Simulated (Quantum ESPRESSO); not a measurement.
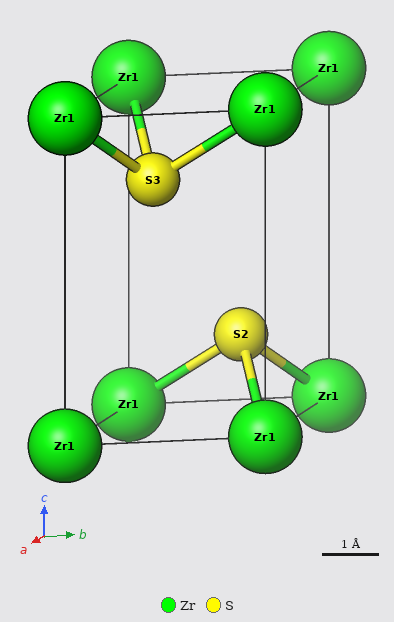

The structure as given in the input (ball-and-stick view of the cell of the calculation, seen slightly off an axis; atoms are numbered from 1 in the order of the input).

Run report: ZrS2, relaxation of cell and atoms (part 1 of 3)

ZrS2 (P-3m1, 3 atoms in the cell), computed with Kohn-Sham DFT of a periodic cell, rev-vdW-DF2, PseudoDojo 0.4.1 SR PBE standard, no spin polarisation (Quantum ESPRESSO 7.5).

The structure derives from a Materials Project entry.

### Output
```
This program is part of the open-source Quantum ESPRESSO suite
     for quantum simulation of materials; please cite
         "P. Giannozzi et al., J. Phys.:Condens. Matter 21 395502 (2009);
         "P. Giannozzi et al., J. Phys.:Condens. Matter 29 465901 (2017);
         "P. Giannozzi et al., J. Chem. Phys. 152 154105 (2020);
          URL
     in publications or presentations arising from this work. More details at

     IMPORTANT: XC functional enforced from input :
     Exchange-correlation= VDW-DF2-B86R
                           (   1   4  26   0   2   0   0)
     Any further DFT definition will be discarded
     Please, verify this is what you really want

     Message from routine setup:
     using ibrav=0 with symmetry is DISCOURAGED, use correct ibrav instead

     G-vector sticks info
     --------------------
     sticks:   dense  smooth     PW     G-vecs:    dense   smooth      PW
     Sum         889     889    253                34811    34811    5383

     Using Slab Decomposition

     bravais-lattice index     =            0
     lattice parameter (alat)  =       6.9757  a.u.
     unit-cell volume          =     481.0827 (a.u.)^3
     number of atoms/cell      =            3
     number of atomic types    =            2
     number of electrons       =        24.00
     number of Kohn-Sham states=           19
     kinetic-energy cutoff     =      66.0000  Ry
     charge density cutoff     =     264.0000  Ry
     scf convergence threshold =      6.0E-10
     mixing beta               =       0.5000
     number of iterations used =            8  plain     mixing
     energy convergence thresh.=      1.0E-05
     force convergence thresh. =      4.0E-04
     press convergence thresh. =      3.0E-01
     Exchange-correlation= VDW-DF2-B86R
                           (   1   4  26   0   2   0   0)
     nstep                     =           40

     celldm(1)=   6.975702  celldm(2)=   0.000000  celldm(3)=   0.000000
     celldm(4)=   0.000000  celldm(5)=   0.000000  celldm(6)=   0.000000

     crystal axes: (cart. coord. in units of alat)
               a(1) = (   1.000000   0.000000   0.000000 )
               a(2) = (  -0.500000   0.866025   0.000000 )
               a(3) = (   0.000000   0.000000   1.636535 )

     reciprocal axes: (cart. coord. in units 2 pi/alat)
               b(1) = (  1.000000  0.577350 -0.000000 )
               b(2) = (  0.000000  1.154701  0.000000 )
               b(3) = (  0.000000 -0.000000  0.611047 )

     PseudoPot. # 1 for Zr read from file:
     Zr.upf
     Pseudo is Norm-conserving + core correction, Zval = 12.0
     Generated using ONCVPSP code by D. R. Hamann
     Using radial grid of 1622 points,  6 beta functions with:
                l(1) =   0
                l(2) =   0
                l(3) =   1
                l(4) =   1
                l(5) =   2
                l(6) =   2

     PseudoPot. # 2 for S  read from file:
     S.upf
     Pseudo is Norm-conserving + core correction, Zval =  6.0
     Generated using ONCVPSP code by D. R. Hamann
     Using radial grid of 1146 points,  6 beta functions with:
                l(1) =   0
                l(2) =   0
                l(3) =   1
                l(4) =   1
                l(5) =   2
                l(6) =   2

     atomic species   valence    mass     pseudopotential
     Zr               12.00    91.22400     Zr( 1.00)
     S                 6.00    32.06000     S ( 1.00)

     12 Sym. Ops., with inversion, found

   Cartesian axes

     site n.     atom                  positions (alat units)
         1        Zr     tau(   1) = (   0.0000000   0.0000000   0.0000000  )
         2        S      tau(   2) = (  -0.0000000   0.5773503   0.3893480  )
         3        S      tau(   3) = (   0.5000000   0.2886751   1.2471871  )

     number of k points=    40  Fermi-Dirac smearing, width (Ry)=  0.0037
                       cart. coord. in units 2pi/alat
        k(    1) = (   0.0000000   0.0000000   0.0000000), wk =   0.0062500
        k(    2) = (   0.0000000   0.0000000   0.1222094), wk =   0.0125000
        k(    3) = (   0.0000000   0.0000000   0.2444188), wk =   0.0125000
        k(    4) = (   0.0000000   0.1443376   0.0000000), wk =   0.0375000
        k(    5) = (   0.0000000   0.1443376   0.1222094), wk =   0.0375000
        k(    6) = (   0.0000000   0.1443376   0.2444188), wk =   0.0375000
        k(    7) = (   0.0000000   0.2886751   0.0000000), wk =   0.0375000
        k(    8) = (   0.0000000   0.2886751   0.1222094), wk =   0.0375000
        k(    9) = (   0.0000000   0.2886751   0.2444188), wk =   0.0375000
        k(   10) = (   0.0000000   0.4330127   0.0000000), wk =   0.0375000
        k(   11) = (   0.0000000   0.4330127   0.1222094), wk =   0.0375000
        k(   12) = (   0.0000000   0.4330127   0.2444188), wk =   0.0375000
        k(   13) = (   0.0000000  -0.5773503   0.0000000), wk =   0.0187500
        k(   14) = (   0.0000000  -0.5773503   0.1222094), wk =   0.0375000
        k(   15) = (   0.0000000  -0.5773503   0.2444188), wk =   0.0375000
        k(   16) = (   0.1250000   0.2165064   0.0000000), wk =   0.0375000
        k(   17) = (   0.1250000   0.2165064   0.1222094), wk =   0.0750000
        k(   18) = (   0.1250000   0.2165064   0.2444188), wk =   0.0750000
        k(   19) = (   0.1250000   0.3608439   0.0000000), wk =   0.0750000
        k(   20) = (   0.1250000   0.3608439   0.1222094), wk =   0.0750000
        k(   21) = (   0.1250000   0.3608439   0.2444188), wk =   0.0750000
        k(   22) = (   0.1250000   0.5051815   0.0000000), wk =   0.0750000
        k(   23) = (   0.1250000   0.5051815   0.1222094), wk =   0.0750000
        k(   24) = (   0.1250000   0.5051815   0.2444188), wk =   0.0750000
        k(   25) = (   0.2500000   0.4330127   0.0000000), wk =   0.0375000
        k(   26) = (   0.2500000   0.4330127   0.1222094), wk =   0.0750000
        k(   27) = (   0.2500000   0.4330127   0.2444188), wk =   0.0750000
        k(   28) = (   0.2500000   0.5773503   0.0000000), wk =   0.0375000
        k(   29) = (   0.2500000   0.5773503   0.1222094), wk =   0.0750000
        k(   30) = (   0.2500000   0.5773503   0.2444188), wk =   0.0750000
        k(   31) = (   0.0000000   0.1443376  -0.1222094), wk =   0.0375000
        k(   32) = (   0.0000000   0.1443376  -0.2444188), wk =   0.0375000
        k(   33) = (   0.0000000   0.2886751  -0.1222094), wk =   0.0375000
        k(   34) = (   0.0000000   0.2886751  -0.2444188), wk =   0.0375000
        k(   35) = (   0.0000000   0.4330127  -0.1222094), wk =   0.0375000
        k(   36) = (   0.0000000   0.4330127  -0.2444188), wk =   0.0375000
        k(   37) = (  -0.1250000   0.3608439  -0.1222094), wk =   0.0750000
        k(   38) = (  -0.1250000   0.3608439  -0.2444188), wk =   0.0750000
        k(   39) = (  -0.1250000   0.5051815  -0.1222094), wk =   0.0750000
        k(   40) = (  -0.1250000   0.5051815  -0.2444188), wk =   0.0750000

     Dense  grid:    34811 G-vectors     FFT dimensions: (  40,  40,  60)

     Initial potential from superposition of free atoms

     starting charge      23.9976, renormalised to      24.0000

     %%%%%%%%%%%%%%%%%%%%%%%%%%%%%%%%%%%%%%%%%%%%%%%%%%%%%%%%%%%%%%%%%%%%%%%%
     %                                                                      %
     % You are using vdW-DF, which was implemented by the Thonhauser group. %
     % Please cite the following two papers that made this development      %
     % possible and the two reviews that describe the various versions:     %
     %                                                                      %
     %   T. Thonhauser et al., PRL 115, 136402 (2015).                      %
     %   T. Thonhauser et al., PRB 76, 125112 (2007).                       %
     %   K. Berland et al., Rep. Prog. Phys. 78, 066501 (2015).             %
     %   D.C. Langreth et al., J. Phys.: Condens. Matter 21, 084203 (2009). %
     %                                                                      %
     % If you are calculating stress with vdW-DF, please also cite:         %
     %                                                                      %
     %   R. Sabatini et al., J. Phys.: Condens. Matter 24, 424209 (2012).   %
     %                                                                      %
     %%%%%%%%%%%%%%%%%%%%%%%%%%%%%%%%%%%%%%%%%%%%%%%%%%%%%%%%%%%%%%%%%%%%%%%%

     %%%%%%%%%%%%%%%%%%%%%%%%%%%%%%%%%%%%%%%%%%%%%%%%%%%%%%%%%%%%%%%%%%%%%%%%
     %                                                                      %
     %  vdW-DF NEWS:                                                        %
     %                                                                      %
     %  * vdW-DF3 is now available. DOI: 10.1021/acs.jctc.0c00471           %
     %    use with input_dft = 'vdW-DF3-opt1' or 'vdW-DF3-opt2'             %
     %                                                                      %
     %  * Unscreened and range-separated hybrid vdW-DF-cx functionals       %
     %    DOI: 10.1063/1.4986522 and 10.1088/1361-648X/ac2ad2               %
     %    use with input_dft = 'vdW-DF-cx0'    and 'vdW-DF-ahcx'            %
     %  * Unscreened and range-separated hybrid vdW-DF2-b86r functionals    %
     %    DOI: 10.1063/1.4986522 and DOI: 10.1103/PhysRevX.12.041003        %
     %    use with input_dft = 'vdW-DF2-br0' and 'vdW-DF2-ahbr'             %
     %                                                                      %
     %%%%%%%%%%%%%%%%%%%%%%%%%%%%%%%%%%%%%%%%%%%%%%%%%%%%%%%%%%%%%%%%%%%%%%%%

     Starting wfcs are   18 randomized atomic wfcs +    1 random wfcs

     Self-consistent Calculation

     iteration #  1     ecut=    66.00 Ry     beta= 0.50
     Davidson diagonalization with overlap
     ethr =  1.00E-02,  avg # of iterations =  4.9

     Threshold (ethr) on eigenvalues was too large:
     Diagonalizing with lowered threshold

     Davidson diagonalization with overlap
     ethr =  8.26E-04,  avg # of iterations =  1.0

     total energy              =    -145.79696895 Ry
     estimated scf accuracy    <       0.20263859 Ry

     iteration #  2     ecut=    66.00 Ry     beta= 0.50
     Davidson diagonalization with overlap
     ethr =  8.44E-04,  avg # of iterations =  2.1

     total energy              =    -145.82629590 Ry
     estimated scf accuracy    <       0.08273418 Ry

     iteration #  3     ecut=    66.00 Ry     beta= 0.50
     Davidson diagonalization with overlap
     ethr =  3.45E-04,  avg # of iterations =  2.2

     total energy              =    -145.84766540 Ry
     estimated scf accuracy    <       0.02216737 Ry

     iteration #  4     ecut=    66.00 Ry     beta= 0.50
     Davidson diagonalization with overlap
     ethr =  9.24E-05,  avg # of iterations =  1.5

     total energy              =    -145.85054716 Ry
     estimated scf accuracy    <       0.00099611 Ry

     iteration #  5     ecut=    66.00 Ry     beta= 0.50
     Davidson diagonalization with overlap
     ethr =  4.15E-06,  avg # of iterations =  5.7

     total energy              =    -145.85063434 Ry
     estimated scf accuracy    <       0.00020181 Ry

     iteration #  6     ecut=    66.00 Ry     beta= 0.50
     Davidson diagonalization with overlap
     ethr =  8.41E-07,  avg # of iterations =  1.7

     total energy              =    -145.85066435 Ry
     estimated scf accuracy    <       0.00000200 Ry

     iteration #  7     ecut=    66.00 Ry     beta= 0.50
     Davidson diagonalization with overlap
     ethr =  8.35E-09,  avg # of iterations =  3.9

     total energy              =    -145.85066570 Ry
     estimated scf accuracy    <       0.00000061 Ry

     iteration #  8     ecut=    66.00 Ry     beta= 0.50
     Davidson diagonalization with overlap
     ethr =  2.53E-09,  avg # of iterations =  2.0

     total energy              =    -145.85066580 Ry
     estimated scf accuracy    <       0.00000007 Ry

     iteration #  9     ecut=    66.00 Ry     beta= 0.50
     Davidson diagonalization with overlap
     ethr =  2.74E-10,  avg # of iterations =  2.0

     total energy              =    -145.85066581 Ry
     estimated scf accuracy    <          1.9E-09 Ry

     iteration # 10     ecut=    66.00 Ry     beta= 0.50
     Davidson diagonalization with overlap
     ethr =  7.89E-12,  avg # of iterations =  3.5

     End of self-consistent calculation

          k = 0.0000 0.0000 0.0000 (  4319 PWs)   bands (ev):

   -42.5413 -20.6204 -20.4814 -20.4814  -6.1569  -4.7570   2.1910   3.6413
     3.6413   6.3366   6.3366   6.3724   7.9621   7.9621   8.7976  11.3965
    11.3965  12.0738  12.3117

          k = 0.0000 0.0000 0.1222 (  4343 PWs)   bands (ev):

   -42.5413 -20.6205 -20.4814 -20.4814  -6.1002  -4.8495   2.4351   3.6508
     3.6508   5.8467   6.3017   6.3017   7.9531   7.9531   8.9647  11.4943
    11.4943  12.3748  12.5929

          k = 0.0000 0.0000 0.2444 (  4314 PWs)   bands (ev):

   -42.5413 -20.6207 -20.4814 -20.4814  -5.9887  -5.0169   2.9762   3.6664
     3.6664   4.9739   6.2463   6.2463   7.9383   7.9383   9.1130  11.6611
    11.6611  12.6443  13.5804

          k = 0.0000 0.1443 0.0000 (  4355 PWs)   bands (ev):

   -42.5387 -20.6125 -20.5183 -20.4893  -6.0021  -4.7966   2.4004   3.4952
     3.7370   5.4109   5.9396   6.4214   8.0624   8.4316   8.9629  10.9945
    11.3455  12.7449  13.3447

          k = 0.0000 0.1443 0.1222 (  4336 PWs)   bands (ev):

   -42.5387 -20.6127 -20.5183 -20.4893  -5.9495  -4.8752   2.5767   3.5113
     3.7277   5.3283   5.9658   6.0930   8.0464   8.4213   9.1837  11.0166
    11.2879  13.0260  13.5855

          k = 0.0000 0.1443 0.2444 (  4327 PWs)   bands (ev):

   -42.5387 -20.6128 -20.5183 -20.4893  -5.8399  -5.0286   3.0207   3.4145
     3.7456   5.3424   5.4667   5.9069   8.0248   8.4167   9.3994  11.0261
    11.4452  13.4329  14.1688

          k = 0.0000 0.2887 0.0000 (  4344 PWs)   bands (ev):

   -42.5325 -20.6082 -20.5915 -20.5083  -5.6131  -4.8820   2.8964   3.3748
     3.9225   3.9844   5.4357   6.0530   7.8820   9.0742   9.3922  11.2228
    11.4724  13.8375  14.5660

          k = 0.0000 0.2887 0.1222 (  4353 PWs)   bands (ev):

   -42.5325 -20.6081 -20.5916 -20.5083  -5.5890  -4.9084   2.7280   3.5555
     3.8833   3.9670   5.5113   6.1684   7.8114   9.0896   9.6273  10.8705
    11.2948  13.8077  14.4142

          k = 0.0000 0.2887 0.2444 (  4352 PWs)   bands (ev):
```

The rev-vdW-DF2 cell relaxation behind this (3 atoms in its input) took 11 min on one thread of Arm Neoverse V1. The command was `OMP_NUM_THREADS=1 pw.x -in pw.in > pw.out`. The host was shared with other jobs.
